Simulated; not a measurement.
# From PBEsol to G0W0: WO3 (P4/ncc)

How far does one-shot GW move the PBEsol gap of WO3 (P4/ncc)?

Calculated with an electronic-structure code; PBEsol, then G0W0 on it, plane waves, PAW.

## 1. Set-up

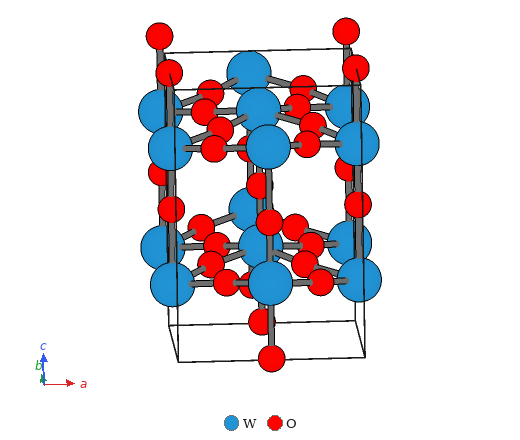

The cell as given, slightly off an axis (tungsten blue, oxygen red). 1×2×1 cells are drawn. Some periodic images of atoms are drawn too.

Geometry: measured cell, ions relaxed with PBEsol. The runs that relaxed it are not among those shown. Spin-orbit coupling is left out unless a step names it. The default PAW set here is soft_2. Its files were made with PBE.

## 2. The PBEsol band structure

Levels along a band path and on the mesh show where this functional puts the band edges.

This step: DFT, PBEsol, plane waves, PAW.

File input.yaml:

```yaml
crystal:
  lattice:
    - [5.2885, 0.0, 0.0]
    - [0.0, 5.2885, 0.0]
    - [0.0, 0.0, 7.8626]
  atoms:
    - { symbol: W, position: [0.5, 0.0, 0.282010895] }
    - { symbol: W, position: [0.0, 0.5, 0.217989105] }
    - { symbol: W, position: [0.0, 0.5, 0.717989105] }
    - { symbol: W, position: [0.5, 0.0, 0.782010895] }
    - { symbol: O, position: [0.2211397811, 0.7788602189, 0.25] }
    - { symbol: O, position: [0.7211397811, 0.7211397811, 0.25] }
    - { symbol: O, position: [0.7788602189, 0.2211397811, 0.25] }
    - { symbol: O, position: [0.2788602189, 0.2788602189, 0.25] }
    - { symbol: O, position: [0.2788602189, 0.7211397811, 0.75] }
    - { symbol: O, position: [0.7788602189, 0.7788602189, 0.75] }
    - { symbol: O, position: [0.7211397811, 0.2788602189, 0.75] }
    - { symbol: O, position: [0.2211397811, 0.2211397811, 0.75] }
    - { symbol: O, position: [0.5, 0.0, 0.0052932372] }
    - { symbol: O, position: [0.0, 0.5, 0.4947067628] }
    - { symbol: O, position: [0.0, 0.5, 0.9947067628] }
    - { symbol: O, position: [0.5, 0.0, 0.5052932372] }
kpoints:
  mp_grid: { grid: [4, 4, 4] }
  band_path:
    path:
      - [[0.0, 0.0, 0.0], [0.0, 0.5, 0.0], [0.5, 0.5, 0.0], [0.0, 0.0, 0.0], [0.0, 0.0, 0.5], [0.0, 0.5, 0.5], [0.5, 0.5, 0.5], [0.0, 0.0, 0.5]]
      - [[0.0, 0.5, 0.0], [0.0, 0.5, 0.5]]
      - [[0.5, 0.5, 0.0], [0.5, 0.5, 0.5]]
    npoints: 10
hamiltonian:
  xc: pbesol
scf:
  occupations: { method: fermi_dirac, width: 0.02 }
  n_extra_bands: 9
output:
  eigenvalues: true
  write_density: true
  write_potential: true
  elf: true
  volumetric_format: npy
```

On the command line:

```console
dft run input.yaml --threads 3 --pin off --max-ram 92160MiB --backend cuda --events-out ev --progress --plain --runs-dir out --devices 1 --max-vram 13GiB  # rebuilt from the run's record
```

Numbers of over 12 decimals in the logs are rounded to 6 here.

The program printed:

```text
scf.n_extra_bands = 9 over 64 filled bands (N_el = 128.0): the run solves 73 bands
GPUs: using 1 of 1 available (devices: 1).
Engine: dft, x86_64-unknown-linux-gnu
Pseudopotentials: kind: paw
Pseudopotential: W, paw, valence charge 14, recommended cutoff 420 eV (normal), W.paw
Pseudopotential: O, paw, valence charge 6, recommended cutoff 420 eV (normal), O.paw
Functional definition: PBEsol
  exchange = pbesol_x
  correlation = pbesol_c
device memory: the entry about to start is reckoned to put 5.3 GiB on a device that reports 30.1 GiB free (of which the cap on the GPU budget leaves the run 13.0 GiB)
GPU FFT provider: cuFFT
GPU libraries: cuBLAS 13.8.2, cuFFT 12.4.0, cuSOLVER 12.3.4
Crystal: 16 atoms, lattice volume = 219.903 Å³
Basis set: ecut = 420 eV, 4291 PW (Γ)
Bands: 73, of which v1, the nominal top of the filled ones, is band 64 counted from 1 (63 counted from 0)
Symmetry: 16 space group operations
Space group: P4/ncc (ITA 130), of the structure as read, at distance tolerance 6.0e-5 Å
k-points: 18 of 64
Non-local potential: W, projectors of the file, l = 0: 3, l = 1: 2, l = 2: 2, l = 3: 1
Non-local potential: O, projectors of the file, l = 0: 2, l = 1: 2, l = 2: 1
PAW form: soft (Blöchl's): semilocal exchange-correlation on the pseudo side does not see the compensation charge
PAW frozen core: W, regenerated for the run's functional, and the local potential with it (the file was generated under x = pbe(κ = 0.804, μ = 0.219515), c = pbe(β = 0.066725))
PAW frozen core: O, regenerated for the run's functional, and the local potential with it (the file was generated under x = pbe(κ = 0.804, μ = 0.219515), c = pbe(β = 0.066725))
PAW one-centre angular grid: W, 590 points (default); XC on 64 Gauss nodes
PAW one-centre angular grid: O, 110 points (default); XC on 64 Gauss nodes
Initial density: superposition of atomic densities (neutral atoms: chi_scale 0, normalization atom), corrected by the library's trained network
Initial wavefunctions: pseudopotential atomic-orbital guess
GPU buffer pool allocated for 69984 grid points (all kernels)
GPU transforms: local potential and band sums: pruned to the plane-wave sphere, on 36×36×54
Functional: x = pbesol(κ = 0.804, μ = 0.123457), c = pbesol(β = 0.046)
SCF iter   1: F=—  HF=-47760.995560 eV  |F-HF|=—  |Δ(HF+E_count)|=         —  Δρ=1.73e-2  dr2=5.78e-1  ethr=1.77e-3  ⟨swp⟩=5.8  Hψ=5029  notcnv=0
preconditioner: auto → Resta (q_TF=auto, 2.493 Å⁻¹)  ε∞=6.9  [insulator: Δε(μ)=0.587 eV  Ē_g=10.075 eV  σ=0.020 eV  W_gap=1.00  n_scr=50 (ndim 8)  ℏωp=24.5 eV  f_vac=0.187  D(μ)=0.00/eV (n_scr^D=0)  ε∞_Penn≈6.9]
SCF iter   2: F=—  HF=-47760.882751 eV  |F-HF|=—  |Δ(HF+E_count)|=   1.13e-1  Δρ=5.42e-3  dr2=5.86e-2  ethr=4.51e-4  ⟨swp⟩=2.0  Hψ=2383  notcnv=0  defer=49
SCF iter   3: F=—  HF=-47760.872466 eV  |F-HF|=—  |Δ(HF+E_count)|=   1.03e-2  Δρ=1.56e-3  dr2=3.17e-3  ethr=4.58e-5  ⟨swp⟩=2.0  Hψ=2026  notcnv=0  defer=49
SCF iter   4: F=—  HF=-47760.873004 eV  |F-HF|=—  |Δ(HF+E_count)|=   5.38e-4  Δρ=6.98e-4  dr2=9.62e-4  ethr=2.47e-6  ⟨swp⟩=2.0  Hψ=2530  notcnv=0  defer=49
SCF iter   5: F=—  HF=-47760.873048 eV  |F-HF|=—  |Δ(HF+E_count)|=   4.39e-5  Δρ=1.68e-4  dr2=4.37e-5  ethr=7.51e-7  ⟨swp⟩=2.0  Hψ=1999  notcnv=0  defer=49
SCF iter   6: F=—  HF=-47760.873227 eV  |F-HF|=—  |Δ(HF+E_count)|=   1.79e-4  Δρ=4.44e-5  dr2=7.41e-6  ethr=3.41e-8  ⟨swp⟩=2.0  Hψ=2364  notcnv=0  defer=49
SCF iter   7: F=—  HF=-47760.873227 eV  |F-HF|=—  |Δ(HF+E_count)|=   8.02e-8  Δρ=1.60e-5  dr2=1.09e-6  ethr=5.79e-9  ⟨swp⟩=2.1  Hψ=1642  notcnv=0  defer=49
SCF iter   8: F=-47760.873228 eV  HF=-47760.873228 eV  |F-HF|=1.06e-7  |Δ(HF+E_count)|=   9.85e-7  Δρ=3.59e-6  dr2=5.17e-8  ethr=7.81e-11  ⟨swp⟩=7.1  Hψ=4131  notcnv=0
SCF 1 converged in 8 iterations: F = -47760.873228 eV  dr2 = 5.17e-8
  greatest PAW one-centre occupation: 1.000 electrons in one spin orbital (limit 2), on the W atom at site 3 (counted from 0), in its partial waves of l = 0
device memory: the entry about to start is reckoned to put 4.5 GiB on a device that reports 29.2 GiB free (of which the cap on the GPU budget leaves the run 13.0 GiB)
NSCF: frozen V_eff on 93 k-points
SCF converged after 8 iterations
Free energy (F): -47760.873228 eV
Harris-Foulkes:  -47760.873228 eV  (|F-HF|=1.06e-7)
Internal energy: -47760.873228 eV  (E = F + TS)
E sigma→0 (E₀):  -47760.873228 eV
Fermi energy:    6.354159 eV
--- Per-component energies (eV) ---
  E_band       = -1402.575238
  E_kinetic    = 3873.429487
  E_local      = -10776.593359  (includes V_loc(G=0)·N_el)
  E_nonlocal   = 580.660858
  E_hartree    = 3953.070125
  E_xc         = -1919.924776
  E_vxc        = -2055.454752  (∫ρ·V_xc dr)
  E_paw        = -35568.161441  (= ΣΔE_a)
  E_vpaw       = -930.794680  (= ΣTr[D̂ρ^β])
  E_aug_tail   = 0.029373  (compensation charges beyond the density's cutoff)
  E_ewald      = -7904.694119
  E_core_change = 1.310624  (= ΣΔE_core)
  E_smearing   = -0.000000  (= −TS)
  E_closure    = 0.000000  (closes the sum)
  Σ components = -47760.873228   (vs F -47760.873228, Δ=0.00e0)
--- Band table (eV; the first three rows and the last of 18) ---
  k-point 0: bands = [... 60 lower, 5.8094, 5.8094, 5.9345, 5.9347, 6.7690, 6.7773, 7.6439, 7.6439, ... 5 higher]
  k-point 1: bands = [... 60 lower, 5.6608, 5.6608, 5.9350, 5.9360, 6.7703, 6.7762, 8.0248, 8.0248, ... 5 higher]
  k-point 2: bands = [... 60 lower, 5.2160, 5.2160, 5.9353, 5.9353, 6.7733, 6.7733, 8.8624, 8.8624, ... 5 higher]
  k-point 17: bands = [... 60 lower, 5.1926, 5.1926, 5.1926, 5.1926, 8.9385, 8.9385, 8.9385, 8.9385, ... 5 higher]
```

The job ended after 11 s (1 × NVIDIA H100 80GB HBM3 (shared by 6 runs) with 3 threads of AMD EPYC 7R13 (Zen 3), shared host; peak memory 1 GiB; 22 s of CPU time).

In the SCF lines HF is the Harris–Foulkes energy and dr2 the Hartree energy of the density residual, in eV; the loop may stop once dr2 is under the threshold and the program's other checks hold. Hψ counts applications of the Hamiltonian.

This step gave:

```
filled bands         : 64
gap                  : 0.8329 eV
valence top at       : k = (0.000, 0.000, 0.300)
conduction bottom at : Γ
least direct gap     : 0.8340 eV
```

Over mesh and path the gap is 0.833 eV, from k = (0.000, 0.000, 0.300) to k = Γ. The least direct gap found is 0.834 eV, at k = (0.000, 0.000, 0.100).

Electronic bands along the path, in eV, zero at the top of the highest nominally filled band:

```tsv
point	band 61	band 62	band 63	band 64	band 65	band 66	band 67	band 68
Γ	-0.13	-0.13	0.00	0.00	0.83	0.84	1.71	1.71
X	-0.60	-0.60	-0.42	-0.42	3.29	3.29	3.40	3.40
M	-1.19	-1.19	-0.12	-0.12	1.79	1.79	4.08	4.08
Γ	-0.13	-0.13	0.00	0.00	0.83	0.84	1.71	1.71
Z	-0.72	-0.72	0.00	0.00	0.84	0.84	2.93	2.93
R	-0.58	-0.58	-0.58	-0.58	3.51	3.51	3.51	3.51
A	-0.74	-0.74	-0.74	-0.74	3.00	3.00	3.00	3.00
Z	-0.72	-0.72	0.00	0.00	0.84	0.84	2.93	2.93
jump to X	-0.60	-0.60	-0.42	-0.42	3.29	3.29	3.40	3.40
R	-0.58	-0.58	-0.58	-0.58	3.51	3.51	3.51	3.51
jump to M	-1.19	-1.19	-0.12	-0.12	1.79	1.79	4.08	4.08
A	-0.74	-0.74	-0.74	-0.74	3.00	3.00	3.00	3.00
```

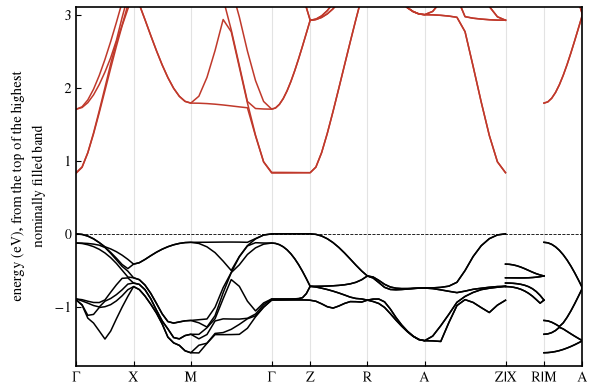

Electronic bands along the path; lines of filled and empty bands in two colours.

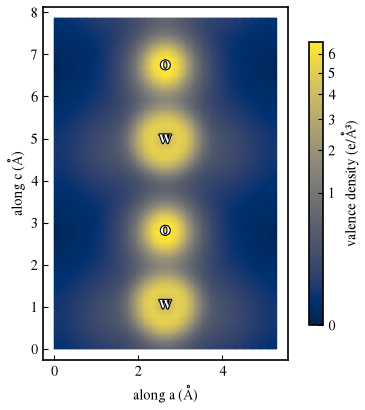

Valence density in the ac plane at fractional y = 0.000, with atoms of W and O within 0.2 Å of it. It is the smooth field of the valence electrons, not physical close to the nuclei. The map starts off the cell's origin, so that atoms lie inside it. The colour scale is stretched toward low values.

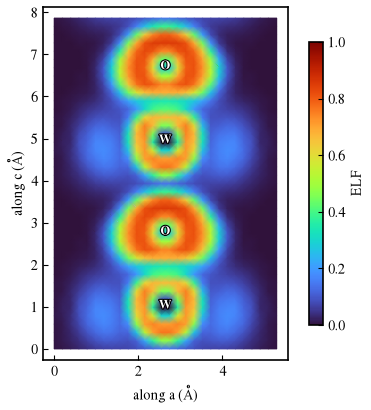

ELF in the ac plane at fractional y = 0.000, with atoms of W and O within 0.2 Å of it. It is the smooth field of the valence electrons, not physical close to the nuclei. The map starts off the cell's origin, so that atoms lie inside it.

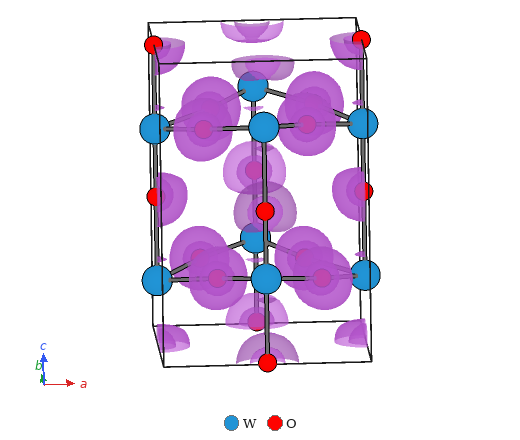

Surface of ELF = 0.77.

## 3. G0W0 on the 4×4×2 mesh

G0W0 replaces the xc potential by a self-energy built once from the orbitals of the start. Levels are corrected in the window of bands that the input names, at points of the mesh.

This step: G0W0 on PBEsol, plane waves, PAW.

input.yaml, the sections that differ from step 2:

```yaml
kpoints:
  mp_grid: { grid: [4, 4, 2] }
scf:
  occupations: { method: fixed }
gw:
  n_empty_bands: 1010
  ecut_chi: 160.0
  qp_bands: [v4, c4]
  qp_kpoints: band_edges
  screening: { model: contour_deformation }
# crystal, hamiltonian: as in step 2
# output: removed
```

The program printed:

```text
GPUs: using 1 of 1 available (devices: 1).
[...]
GPU FFT provider: cuFFT
GPU libraries: cuBLAS 13.8.2, cuFFT 12.4.0, cuSOLVER 12.3.4
Crystal: 16 atoms, lattice volume = 219.903 Å³
Basis set: ecut = 420 eV, 4291 PW (Γ)
Bands: 80, of which v1, the nominal top of the filled ones, is band 64 counted from 1 (63 counted from 0)
Symmetry: 16 space group operations
[...]
k-points: 12 of 32
[...]
GPU buffer pool allocated for 69984 grid points (all kernels)
[...]
SCF iter   1: F=—  HF=-47760.959661 eV  |F-HF|=—  |Δ(HF+E_count)|=         —  Δρ=1.71e-2  dr2=5.64e-1  ethr=1.77e-3  ⟨swp⟩=4.8  Hψ=3300  notcnv=0  defer=154
[...]
SCF iter   8: F=-47760.839301 eV  HF=-47760.839301 eV  |F-HF|=7.39e-8  |Δ(HF+E_count)|=   7.76e-7  Δρ=3.08e-6  dr2=3.60e-8  ethr=7.81e-11  ⟨swp⟩=11.2  Hψ=3529  notcnv=0
SCF 1 converged in 8 iterations: F = -47760.839301 eV  dr2 = 3.60e-8
[...]
NSCF: frozen V_eff on 12 k-points
the band table was solved once the SCF had ended and its energy, with any forces and stress, was formed, with the checks that follow a solve (3625 applications of the Hamiltonian). They found nothing against the state; the energy, forces and stress were not computed again (output.eigenvalues in the input reference)
[...]
G₀W₀ screening: q 1/12
[... further progress lines ...]
SCF converged after 8 iterations
Free energy (F): -47760.839301 eV
[...]
Internal energy: -47760.839301 eV  (E = F + TS)
E sigma→0 (E₀):  -47760.839301 eV
Fermi energy:    5.933745 eV
[...]
--- Band table (eV; the first three rows and the last of 12) ---
  k-point 0: bands = [... 60 lower, 5.8121, 5.8121, 5.9329, 5.9331, 6.7668, 6.7752, 7.6432, 7.6432, ... 12 higher]
  k-point 1: bands = [... 60 lower, 5.2187, 5.2187, 5.9337, 5.9337, 6.7711, 6.7711, 8.8628, 8.8628, ... 12 higher]
  k-point 2: bands = [... 60 lower, 5.6753, 5.7465, 5.7512, 5.7606, 7.8971, 7.9385, 8.1520, 8.3249, ... 12 higher]
  k-point 11: bands = [... 60 lower, 5.1955, 5.1955, 5.1955, 5.1955, 8.9389, 8.9389, 8.9389, 8.9389, ... 12 higher]
--- G₀W₀: contour deformation, 8 samples at zero and on the imaginary axis and 1 off it, 32 q-points, 1010 empty bands' worth ---
  eigenvalues of the whole cell's RPA ε∞ on this k-mesh (on a slab, of 1 + 4πα/V) = 4.9722, 9.1223, 9.1223; static W/v taken at q = 0 is 0.138357
  bands read: the sum over 1074 bands ends inside a degenerate multiplet in 2 slots, whose members it reads at an even weight; the widest, k=5: bands 1073 to 1076 (counted from 1) at 2/4 each
  gw.qp_kpoints: band_edges: 11 of 12 stored k-points solved, in 1 pass; an edge of the gap read off the rows below is read off those points alone
    valence top: of the k-points left out ik 9 came nearest to being solved in a further pass, in band 63 (counted from 1, as in the quasiparticle table): it holds the edge there only if its correction is more favourable than any solved in that band by at least 0.741 eV; those differ by 0.094 eV
    conduction bottom: of the k-points left out ik 9 came nearest to being solved in a further pass, in band 65 (counted from 1, as in the quasiparticle table): it holds the edge there only if its correction is more favourable than any solved in that band by at least 2.426 eV; those differ by 0.170 eV
    ik  band        ε_KS         Σx   Σc(E_QP)       V_xc       Z   E_QP_lin       E_QP  E_QP is
     0    61      5.8121   -26.0676     4.4702   -21.2005  0.6971     5.4107     5.4153  root
     0    62      5.8121   -26.0676     4.4702   -21.2005  0.6971     5.4107     5.4153  root
     0    63      5.9329   -26.1670     4.6402   -21.1747  0.6926     5.5771     5.5807  root
     0    64      5.9331   -26.1537     4.6370   -21.1636  0.6928     5.5764     5.5801  root
     0    65      6.7668   -15.5923    -4.1752   -20.3319  0.7711     7.3380     7.3313  root
     0    66      6.7752   -15.5437    -4.1967   -20.3052  0.7712     7.3467     7.3399  root
     0    67      7.6432   -15.7636    -3.9700   -20.4070  0.7601     8.3278     8.3167  root
     0    68      7.6432   -15.7636    -3.9700   -20.4070  0.7601     8.3278     8.3167  root
     1    61      5.2187   -25.5336     4.5966   -20.5096  0.6894     4.7850     4.7914  root
     1    62      5.2187   -25.5336     4.5966   -20.5096  0.6894     4.7850     4.7914  root
     1    63      5.9337   -26.1663     4.6427   -21.1712  0.6926     5.5776     5.5813  root
     1    64      5.9337   -26.1663     4.6427   -21.1712  0.6926     5.5776     5.5813  root
     1    65      6.7711   -15.5687    -4.1865   -20.3199  0.7711     7.3426     7.3358  root
     1    66      6.7711   -15.5687    -4.1865   -20.3199  0.7711     7.3426     7.3358  root
     1    67      8.8628   -16.6098    -4.2043   -21.5399  0.7406     9.6047     9.5886  root
     1    68      8.8628   -16.6098    -4.2043   -21.5399  0.7406     9.6047     9.5886  root
     2    61      5.6753   -26.0308     4.5657   -21.0520  0.6951     5.2570     5.2622  root
     2    62      5.7465   -26.0069     4.6439   -21.0001  0.6913     5.3795     5.3835  root
     2    63      5.7512   -26.0275     4.6247   -21.0380  0.6917     5.3822     5.3863  root
     2    64      5.7606   -26.1130     4.5330   -21.1756  0.6960     5.3514     5.3563  root
     2    65      7.8971   -16.5267    -3.9188   -21.0297  0.7492     8.4895     8.4813  root
     2    66      7.9385   -16.5581    -3.9265   -21.0614  0.7480     8.5233     8.5153  root
     2    67      8.1520   -16.1014    -4.0257   -20.8102  0.7529     8.8474     8.8350  root
     2    68      8.3249   -16.3253    -3.9684   -20.9647  0.7480     9.0080     8.9959  root
     3    61      5.2308   -25.5638     4.5866   -20.5628  0.6891     4.8105     4.8165  root
     3    62      5.2308   -25.5638     4.5866   -20.5628  0.6891     4.8105     4.8165  root
     3    63      5.7479   -26.0139     4.6386   -21.0131  0.6912     5.3816     5.3857  root
     3    64      5.7479   -26.0139     4.6386   -21.0131  0.6912     5.3816     5.3857  root
     3    65      7.9259   -16.5030    -3.9426   -21.0230  0.7485     8.5114     8.5033  root
     3    66      7.9259   -16.5030    -3.9426   -21.0230  0.7485     8.5114     8.5033  root
     3    67      9.1104   -16.3557    -4.3890   -21.4716  0.7381     9.8537     9.8374  root
     3    68      9.1104   -16.3557    -4.3890   -21.4716  0.7381     9.8537     9.8374  root
     4    61      5.3319   -25.6737     4.6289   -20.6673  0.6870     4.9497     4.9545  root
     4    62      5.3319   -25.6737     4.6289   -20.6673  0.6870     4.9497     4.9545  root
     4    63      5.5216   -25.9012     4.6002   -20.8867  0.6931     5.1019     5.1073  root
     4    64      5.5216   -25.9012     4.6002   -20.8867  0.6931     5.1019     5.1073  root
     4    65      9.2261   -16.5365    -4.3927   -21.6333  0.7350     9.9458     9.9302  root
     4    66      9.2261   -16.5365    -4.3927   -21.6333  0.7350     9.9458     9.9302  root
     4    67      9.3332   -16.7830    -4.4433   -21.9196  0.7279    10.0427    10.0265  root
     4    68      9.3332   -16.7830    -4.4433   -21.9196  0.7279    10.0427    10.0265  root
[...]
10    65      7.7263   -15.7632    -4.0493   -20.5015  0.7588     8.4272     8.4153  root
    10    66      7.7263   -15.7632    -4.0493   -20.5015  0.7588     8.4272     8.4153  root
    10    67     10.0176   -17.3033    -4.8673   -22.8618  0.7069    10.7249    10.7088  root
    10    68     10.0176   -17.3033    -4.8673   -22.8618  0.7069    10.7249    10.7088  root
    11    61      5.1955   -25.6337     4.6605   -20.5269  0.6899     4.7422     4.7492  root
    11    62      5.1955   -25.6337     4.6605   -20.5269  0.6899     4.7422     4.7492  root
    11    63      5.1955   -25.6337     4.6605   -20.5269  0.6899     4.7422     4.7492  root
    11    64      5.1955   -25.6337     4.6605   -20.5269  0.6899     4.7422     4.7492  root
    11    65      8.9389   -16.6378    -4.2625   -21.6350  0.7388     9.6903     9.6736  root
    11    66      8.9389   -16.6378    -4.2625   -21.6350  0.7388     9.6903     9.6736  root
    11    67      8.9389   -16.6378    -4.2625   -21.6350  0.7388     9.6903     9.6736  root
    11    68      8.9389   -16.6378    -4.2625   -21.6350  0.7388     9.6903     9.6736  root
```

The job ended after 1.9 min (1 × NVIDIA H100 80GB HBM3 (shared by 6 runs) with 3 threads; peak memory 4.3 GiB).

This step gave:

| Item | Value |
| --- | --- |
| bands summed | 1074 |
| RPA ε∞ on this mesh (eigenvalues) | 4.972, 9.122, 9.122 |
| plane waves in the screening matrix | 1025 |
| q-points in the mesh | 32 |
| G0W0 gap over the corrected points | 1.750 eV |
| k of the valence top | 0, 0, -0.5 |
| k of the conduction bottom | 0, 0, 0 |
| starting gap on the mesh | 0.8331 eV |
| Z at the valence top | 0.6926 |
| Z at the conduction bottom | 0.7711 |
| least direct G0W0 gap over the corrected points | 1.751 eV |

Over 11 of 12 irreducible mesh points the G0W0 gap is 1.750 eV, from k = (0.000, 0.000, -0.500) to k = Γ, and equal within 1 meV to the least direct gap at k = Γ. The PBEsol gap of this run on the mesh is 0.833 eV. The two states that bound the G0W0 gap lie that far apart at the start, so the correction of the gap is 1.750 − 0.833 = +0.917 eV. The start of this run differs from the step before in mesh (4×4×4 and 4×4×2).

Labels follow the order of the start: v1 is the top filled band, c1 the lowest empty one; levels that stay degenerate share a row, the window can cut a multiplet, doubted levels are not marked in this list, bands outside the window were not corrected, and the list may be a part of the corrected levels. The levels before and after the correction (eV, zero at the valence-band top of each column):

```tsv
	conduction bottom	valence top
Kohn-Sham	0.83	0.00
G0W0	1.75	0.00
```

```tsv
	level	occupation	energy (eV)
Kohn-Sham	Γ v3	2	-0.122
Kohn-Sham	Γ v2-v1	2	-0.001
Kohn-Sham	Γ c1	0	0.833
Kohn-Sham	Γ c2	0	0.841
Kohn-Sham	Γ c3	0	1.709
Kohn-Sham	(0 0 -0.5) v3	2	-0.715
Kohn-Sham	(0 0 -0.5) v2-v1	2	0.000
Kohn-Sham	(0 0 -0.5) c1-c2	0	0.837
Kohn-Sham	(0 0 -0.5) c3	0	2.929
G0W0	Γ v3	2	-0.166
G0W0	Γ v2-v1	2	-0.001
G0W0	Γ c1	0	1.750
G0W0	Γ c2	0	1.759
G0W0	Γ c3	0	2.735
G0W0	(0 0 -0.5) v3	2	-0.790
G0W0	(0 0 -0.5) v2-v1	2	0.000
G0W0	(0 0 -0.5) c1-c2	0	1.755
G0W0	(0 0 -0.5) c3	0	4.007
```

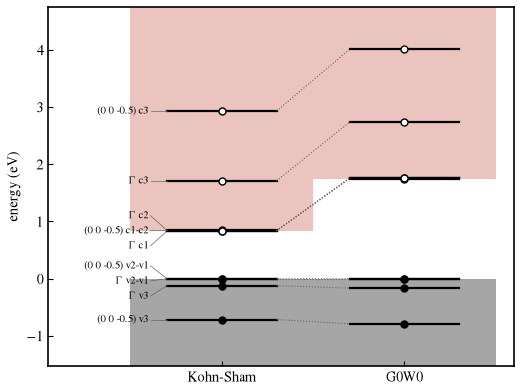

Levels before and after the correction. Shaded: valence and conduction bands. Filled marks are occupied levels, open marks empty ones.

The parts of the quasiparticle energy for the two states that bound the G0W0 gap, in eV on the run's own scale (QP = start + Σx + Σc − Vxc, with Σc at the quasiparticle energy):

```tsv
edge	k	band	start	Σx	Σc	Vxc	Z	QP
valence top	(0.000, 0.000, -0.500)	63	5.934	−26.166	4.643	−21.171	0.693	5.581
conduction bottom	Γ	65	6.767	−15.592	−4.175	−20.332	0.771	7.331
```

(Part 1 of 2 ends here.)

[Paths, hosts, dates, memory and timing lines, banners, echoed tables and standing remarks are left out of the program output.]

[Logs are printed without paths, hosts, clocks, repeated set-up lines and the standing remarks that a program may print on its own settings, such as how far it seeks lower states.]

[Runs of the session that timed out or met a known fault of the program may be left out.]

[Cells called generated may have been cut or substituted from an entry of the Crystallography Open Database or the Materials Project.]

[Hosts, paths, dates, database ids (printed as entryN), source tags and the programs' standing remarks are cut or masked in the printed files.]

[Where an RPA ε∞ is given, it is that of the G0W0 mesh and is not shown converged in it. Names of k-points follow the symmetry that the program found, which can be lower than the space group named. Band edges on a path are those of the sampled points; other points can move an edge, and change direct to indirect where valleys lie close.]

[Hybrid gaps are those of their k-mesh and are not shown converged in it.]
